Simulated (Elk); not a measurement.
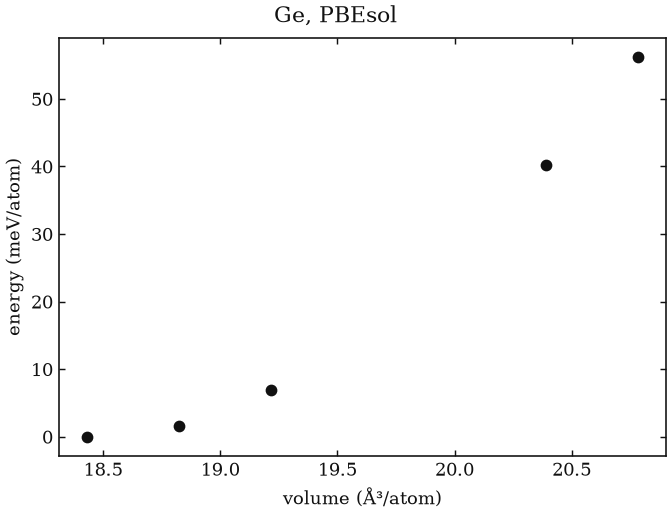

The figure shows the energy against volume for Ge, space group Cmmm (No. 65).

Cell as given: a = 2.952 Å, b = 2.952 Å, c = 2.698 Å, α = 90.00°, β = 90.00°, γ = 123.51°; 1 atom.

Method: all-electron LAPW DFT, no spin polarisation; energies at scaled volumes of the given cell, shape and fractions fixed, counted from the fit's minimum, third-order Birch-Murnaghan fit (Elk 11.2.3 (patched build)). Level: PBEsol.

- k mesh: 11×11×10
- occupations: Fermi–Dirac
- smearing width: 0.05 eV
- potentials: APW+lo converged
- program settings: rgkmax 10

The points at volume 19.61 Å³/atom and 20.00 Å³/atom are left out of the plot. What values does the calculation give there?

```tsv
volume (Å³/atom)	energy (meV/atom)
19.61	15.28
20.00	26.49
```

Limits of the calculation: the fit and the printed pressures don't fully agree, or the minimum lies near the end of the range; shape and atomic fractions are frozen while scaling, which makes layered, chain and framework solids too stiff.

Time and hardware: the PBEsol single point behind this needed 6.5 min of wall time on 2 threads of Arm Neoverse V2. Launch command: `OMP_NUM_THREADS=2 elk`. The host was shared, so the time is rough.
